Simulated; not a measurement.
# TiAl3 (I4/mmm): relaxation for a chemical potential

Aim: the relaxed structure and energy per atom of TiAl3 (I4/mmm), a reference for formation energies.

Main program and level: unnamed code; plane-wave PAW DFT, PBEsol; relaxation of a reference phase for chemical potentials; PAW set soft_1.

## (1) Starting point

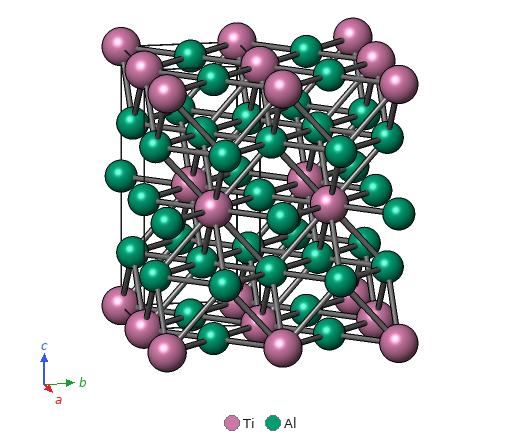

Start, viewed slightly off an axis; titanium pink, aluminium teal. 2×2×1 cells are drawn. This picture shows the conventional cell, with its axes. Some periodic images of atoms are drawn too.

## (2) Reference phase

Cell and atoms are relaxed together, until forces and stress fall under their thresholds.

pbesol/input.yaml reads:

```yaml
crystal:
  lattice:
    - [-1.9111068, 1.9111068, 4.2806688]
    - [1.9111068, -1.9111068, 4.2806688]
    - [1.9111068, 1.9111068, -4.2806688]
  atoms:
    - { symbol: Ti, position: [0.0, 0.0, 0.0] }
    - { symbol: Al, position: [0.5, 0.5, 0.0] }
    - { symbol: Al, position: [0.75, 0.25, 0.5] }
    - { symbol: Al, position: [0.25, 0.75, 0.5] }
basis:
  ecutwfc: 420
  xc_grid: 2
hamiltonian:
  xc: pbesol
  pseudopotentials: { kind: paw, paw: { folder: soft_1 }, xc_functional: pbe }
kpoints:
  mp_grid: { grid: [14, 14, 14] }
scf:
  occupations: { method: fermi_dirac, width: 0.05 }
  max_iter: 150
output:
  forces: true
  stress: true
relax:
  f_tol: 0.01
  max_steps: 60
  cell: {}
checkpoint:
  write: "../pbesol.run"
  compress: false
  write_wavefunctions: false
  write_every: 100000
```

Command:

```sh
dft run input.yaml --threads 4 --pin off --max-ram 6594MiB --backend cpu --events-out ev --progress --plain --runs-dir out
```

Numbers of over 12 decimals in the logs are rounded to 6 here.

The log of the run:

```text
[... repeated set-up lines and file paths are left out, and long positions are rounded to six places ...]
Engine: dft, aarch64-unknown-linux-gnu
Pseudopotentials: kind: paw
Pseudopotential: Ti, paw, valence charge 12, recommended cutoff 420 eV (normal), soft_1/Ti.paw
Pseudopotential: Al, paw, valence charge 3, recommended cutoff 420 eV (normal), soft_1/Al.paw
Functional definition: PBEsol
  exchange = pbesol_x
  correlation = pbesol_c
Crystal: 4 atoms, lattice volume = 62.538 Å³
Basis set: ecut = 420 eV, 1203 PW (Γ), exchange–correlation on 72×72×72 points (8 copies of the dense FFT grid, shifted against one another)
Bands: 15, of which v1, the nominal top of the filled ones, is band 11 counted from 1 (10 counted from 0)
Symmetry: 16 space group operations
Space group: I4/mmm (ITA 139), of the structure as read, at distance tolerance 4.0e-5 Å
k-points: 244 of 2744
Non-local potential: Ti, projectors of the file, l = 0: 3, l = 1: 2, l = 2: 3, l = 3: 1
Non-local potential: Al, projectors of the file, l = 0: 2, l = 1: 2, l = 2: 1
PAW form: soft (Blöchl's): semilocal exchange-correlation on the pseudo side does not see the compensation charge
PAW frozen core: Ti, regenerated for the run's functional, and the local potential with it (the file was generated under x = pbe(κ = 0.804, μ = 0.219515), c = pbe(β = 0.066725))
PAW frozen core: Al, regenerated for the run's functional, and the local potential with it (the file was generated under x = pbe(κ = 0.804, μ = 0.219515), c = pbe(β = 0.066725))
PAW one-centre angular grid: Ti, 590 points (default); XC on 64 Gauss nodes
PAW one-centre angular grid: Al, 110 points (default); XC on 64 Gauss nodes
Initial density: superposition of atomic densities (chi_scale 0.1, normalization cell, long waves kept (reshape's long-wave potential 0.00 eV rms))
Initial wavefunctions: pseudopotential atomic-orbital guess
Functional: x = pbesol(κ = 0.804, μ = 0.123457), c = pbesol(β = 0.046)
SCF iter   1: F=—  HF=-4049.522752 eV  |F-HF|=—  |Δ(HF+E_count)|=         —  Δρ=3.06e-2  dr2=6.70e-1  ethr=3.10e-3  ⟨swp⟩=5.6  Hψ=19376  notcnv=0
preconditioner: auto → Kerker (q_TF=auto, 2.275 Å⁻¹)  [metal: Δε(μ)=0.016 eV  Ē_g=5.583 eV  σ=0.050 eV  W_gap=0.08  n_scr=10 (ndim 8)  ℏωp=16.9 eV  f_vac=0.000  D(μ)=1.71/eV (n_scr^D=10)]
SCF iter   2: F=—  HF=-4049.324150 eV  |F-HF|=—  |Δ(HF+E_count)|=   1.99e-1  Δρ=1.89e-2  dr2=2.94e-1  ethr=3.10e-3  ⟨swp⟩=2.0  Hψ=6598  notcnv=0
SCF iter   3: F=—  HF=-4049.171921 eV  |F-HF|=—  |Δ(HF+E_count)|=   1.52e-1  Δρ=2.24e-3  dr2=3.47e-3  ethr=1.40e-3  ⟨swp⟩=2.7  Hψ=6164  notcnv=0
SCF iter   4: F=—  HF=-4049.170285 eV  |F-HF|=—  |Δ(HF+E_count)|=   1.64e-3  Δρ=5.21e-4  dr2=1.34e-4  ethr=1.65e-5  ⟨swp⟩=2.8  Hψ=5907  notcnv=0
SCF iter   5: F=—  HF=-4049.170240 eV  |F-HF|=—  |Δ(HF+E_count)|=   4.51e-5  Δρ=8.30e-5  dr2=6.55e-6  ethr=6.38e-7  ⟨swp⟩=2.0  Hψ=5222  notcnv=0
SCF iter   6: F=—  HF=-4049.170239 eV  |F-HF|=—  |Δ(HF+E_count)|=   7.06e-7  Δρ=1.62e-5  dr2=1.66e-7  ethr=3.12e-8  ⟨swp⟩=2.1  Hψ=4391  notcnv=0
SCF iter   7: F=-4049.170239 eV  HF=-4049.170239 eV  |F-HF|=2.81e-9  |Δ(HF+E_count)|=   2.66e-8  Δρ=2.88e-6  dr2=4.54e-9  ethr=4.76e-10  ⟨swp⟩=3.4  Hψ=9907  notcnv=0
SCF 1 converged in 7 iterations: F = -4049.170239 eV  dr2 = 4.54e-9
  greatest PAW one-centre occupation: 0.998 electrons in one spin orbital (limit 2), on the Ti atom at site 0 (counted from 0), in its partial waves of l = 0
relax step   1: F+E_penalty+E_count = -4049.17023912 eV  Δ(F+E_penalty+E_count) = +0.000e0 eV  max|allowed force component| = 6.072e-18 eV/Å  Δτ_max = 0.0000 Å  P = -0.508 GPa  Ω = 62.538 Å³  (7 SCF iters, dr2 threshold 1.00e-7 eV, accepted)
[... the SCF cycles and remarks between the steps are left out from here to the last step ...]
relax step   2: F+E_penalty+E_count = -4049.17070068 eV  Δ(F+E_penalty+E_count) = -4.616e-4 eV  max|allowed force component| = 8.674e-19 eV/Å  Δτ_max = 0.0000 Å  P = +0.190 GPa  Ω = 62.146 Å³  energy of the carried Pulay correction = +7.427e-5 eV  (6 SCF iters, dr2 threshold 4.00e-7 eV, accepted)
relax step   3: F+E_penalty+E_count = -4049.17075310 eV  Δ(F+E_penalty+E_count) = -5.242e-5 eV  max|allowed force component| = 6.505e-18 eV/Å  Δτ_max = 0.0000 Å  P = -0.001 GPa  Ω = 62.253 Å³  energy of the carried Pulay correction = +5.345e-5 eV  (6 SCF iters, dr2 threshold 1.81e-7 eV, accepted)
Initial wavefunctions: pseudopotential atomic-orbital guess (no wavefunctions were taken with the density)
iter 1 solved again at ethr=5.62e-8 eV; its pass at ethr=3.10e-3 eV (dr2=1.18e-5 eV) is discarded
SCF iter   1: F=—  HF=-4049.170701 eV  |F-HF|=—  |Δ(HF+E_count)|=         —  Δρ=2.99e-6  dr2=5.79e-10  ethr=5.62e-8  ⟨swp⟩=3.0  Hψ=29580  notcnv=0
eigensolver tolerance schedule: the retry pair's looser diagonalisation over-reported the residual by 20364.18 of it (diagonalisation noise at 0.59 of the residual, at the tolerance the schedule requests for it); [...]
SCF iter   2: F=—  HF=-4049.170700 eV  |F-HF|=—  |Δ(HF+E_count)|=   7.19e-7  Δρ=1.67e-6  dr2=3.60e-10  ethr=2.76e-12  ⟨swp⟩=2.5  Hψ=6419  notcnv=0
iter 3 did not close the SCF: its close was put off for the readings that it lacked (scf_convergence_deferred on its scf_iter line)
SCF iter   3: F=-4049.170700 eV  HF=-4049.170700 eV  |F-HF|=6.37e-12  |Δ(HF+E_count)|=  4.04e-10  Δρ=2.38e-7  dr2=4.85e-12  ethr=1.71e-12  ⟨swp⟩=2.2  Hψ=4440  notcnv=0
iter 4 did not close the SCF: its close was put off for the readings that it lacked (scf_convergence_deferred on its scf_iter line)
SCF iter   4: F=-4049.170700 eV  HF=-4049.170700 eV  |F-HF|=9.09e-13  |Δ(HF+E_count)|=  7.28e-12  Δρ=3.74e-8  dr2=1.18e-12  ethr=1.00e-12  ⟨swp⟩=1.0  Hψ=3660  notcnv=0
iter 5 did not close the SCF: its close was put off for the readings that it lacked (scf_convergence_deferred on its scf_iter line)
SCF iter   5: F=-4049.170700 eV  HF=-4049.170700 eV  |F-HF|=4.55e-13  |Δ(HF+E_count)|=  9.09e-13  Δρ=8.92e-9  dr2=7.57e-14  ethr=1.00e-12  ⟨swp⟩=1.0  Hψ=3660  notcnv=0
iter 6 did not close the SCF: its close was put off for the readings that it lacked (scf_convergence_deferred on its scf_iter line)
SCF iter   6: F=-4049.170700 eV  HF=-4049.170700 eV  |F-HF|=9.09e-13  |Δ(HF+E_count)|=  9.09e-13  Δρ=1.09e-9  dr2=6.05e-16  ethr=1.00e-12  ⟨swp⟩=1.0  Hψ=3660  notcnv=0
SCF iter   7: F=-4049.170700 eV  HF=-4049.170700 eV  |F-HF|=0.00e0  |Δ(HF+E_count)|=    0.00e0  Δρ=1.76e-10  dr2=1.20e-17  ethr=1.00e-12  ⟨swp⟩=1.0  Hψ=8296  notcnv=0
SCF 4 converged in 7 iterations: F = -4049.170700 eV  dr2 = 1.20e-17
relax step   4: F+E_penalty+E_count = -4049.17070011 eV  Δ(F+E_penalty+E_count) = +5.299e-5 eV  max|allowed force component| = 1.128e-17 eV/Å  Δτ_max = 0.0000 Å  P = -0.002 GPa  Ω = 62.253 Å³  stress off target by 1.37e-2 GPa  SCF on the basis re-selected at this cell (its energy is not comparable with the rows above)  (7 SCF iters)
basis re-selected at this cell: Δ(F+E_penalty+E_count) = +5.299e-5 eV, ΔP = -0.001 GPa vs the last step (what re-selecting the basis moved, of the pressure what is left beyond the Pulay correction that the steps carried, after the strain that the cell walked [...]
SCF converged after 7 iterations
Free energy (F): -4049.170700 eV
Harris-Foulkes:  -4049.170700 eV  (|F-HF|=0.00e0)
Internal energy: -4049.156306 eV  (E = F + TS)
E sigma→0 (E₀):  -4049.163503 eV
Entropy (-TS):   -0.014394 eV (-3.599 meV/atom)
Fermi energy:    9.649966 eV
--- Per-component energies (eV) ---
  E_band       = -149.887344
  E_kinetic    = 351.484133
  E_local      = -1244.905003  (includes V_loc(G=0)·N_el)
  E_nonlocal   = 93.912025
  E_hartree    = 534.525096
  E_xc         = -229.078052
  E_vxc        = -235.094443  (∫ρ·V_xc dr)
  E_paw        = -2388.159221  (= ΣΔE_a)
  E_vpaw       = -184.334163  (= ΣTr[D̂ρ^β])
  E_aug_tail   = -0.000086  (compensation charges beyond the density's cutoff)
  E_ewald      = -1167.132001
  E_core_change = 0.196802  (= ΣΔE_core)
  E_smearing   = -0.014394  (= −TS)
  E_closure    = 0.000000  (closes the sum)
  Σ components = -4049.170700   (vs F -4049.170700, Δ=0.00e0)
--- Forces (eV/Å), atoms counted from 1 ---
  atom   1  Ti     0.00000000     0.00000000     0.00000000
  atom   2  Al     0.00000000     0.00000000     0.00000000
  atom   3  Al     0.00000000     0.00000000     0.00000000
  atom   4  Al     0.00000000     0.00000000     0.00000000
  max |Σ_I F_I| component: 2.43e-17 eV/Å
--- Stress (GPa, compression-positive) ---
        0.003842       0.000000       0.000000
        0.000000       0.003842       0.000000
       -0.000000       0.000000      -0.013690
  P = ⅓ Tr σ = -0.0020 GPa (-0.020 kbar)
--- Relaxed structure (3 steps of the walk, 3 accepted, 1 SCFs on fresh bases) ---
  F+E_penalty+E_count = -4049.17070011 eV   max|allowed force component| = 1.128e-17 eV/Å   (the final SCF, on the basis selected at the relaxed cell)
  cell:  # Å, volume = 62.2532 Å³
    - [-1.907834, 1.907834, 4.275832]
    - [1.907834, -1.907834, 4.275832]
    - [1.907834, 1.907834, -4.275832]
  atoms:
    - { symbol: Ti, position: [0, 0, 0] }
    - { symbol: Al, position: [0.500000, 0.500000, 0] }
    - { symbol: Al, position: [0.750000, 0.250000, 0.500000] }
    - { symbol: Al, position: [0.250000, 0.750000, 0.500000] }
```

Run time: 9.7 s. Hardware: 4 threads of Arm Neoverse V2, shared host; peak memory 0.6 GiB; 37 s of CPU time.

Step by step:

```csv
step,energy less that of the first step (eV),largest force component (eV/Å),pressure (GPa),volume (Å³)
1,0.0000,0.0000,-0.51,62.54
2,-0.0005,0.0000,0.19,62.15
3,-0.0005,0.0000,0.00,62.25
4*,-0.0005,0.0000,0.00,62.25
```

Relaxation steps marked * repeat the geometry before them on a plane-wave basis chosen anew for their cell, so energy and pressure can jump there.

The run keeps the 16 symmetry operations that it works with, so distortions that break them were not tested.

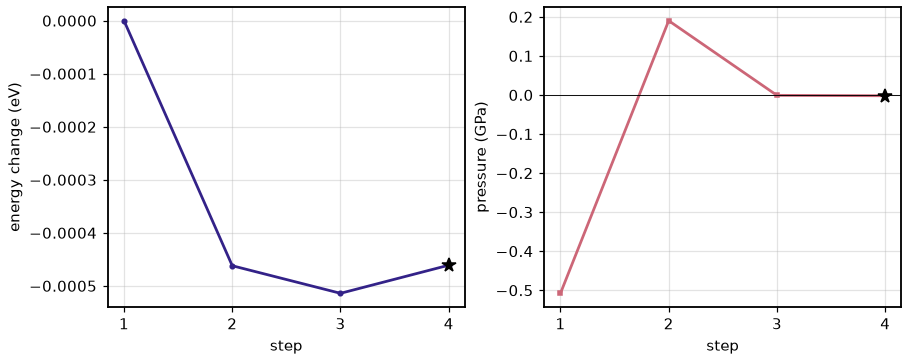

Energy and pressure along the relaxation. Stars mark steps on a basis chosen anew.

```csv
"conventional cell, symmetrised",before,after,change
a (Å),3.822,3.816,-0.2 %
b (Å),3.822,3.816,-0.2 %
c (Å),8.561,8.552,-0.1 %
volume (Å³/atom),15.63,15.56,-0.5 %
```

Final coordinates:

```xyz
4
Lattice="-1.9078 1.9078 4.2758 1.9078 -1.9078 4.2758 1.9078 1.9078 -4.2758" Properties=species:S:1:pos:R:3 pbc="T T T"
Ti    0.0000    0.0000    0.0000
Al    0.0000    0.0000    4.2758
Al    0.0000    1.9078    2.1379
Al    1.9078    0.0000    2.1379
```

Numbers from this step:

| Item | Value |
| --- | --- |
| energy per atom on the program's zero | -1012.2909 eV |

The cell shrank by 0.5 % in volume.

## (3) Outcome

- formation energy from Ti (hcp) and Al (fcc): -0.400 eV/atom
- volume per atom, start and end: 15.63 and 15.56 Å³
- cell vectors at the end, lengths: 5.056, 5.056, 5.056 Å

What this shows: The cell shrank by 0.5 % in volume. The energy per atom is on the program's own zero and has a meaning only in differences between runs alike.

[Logs are printed without paths, hosts, clocks, repeated set-up lines and the standing remarks that a program may print on its own settings, such as how far it seeks lower states.]

[Elemental Th, Pa, Ac and Ra were run at their measured lattice, without relaxation.]

[Hosts, paths, dates, database ids (printed as entryN), source tags and the programs' standing remarks are cut or masked in the printed files.]
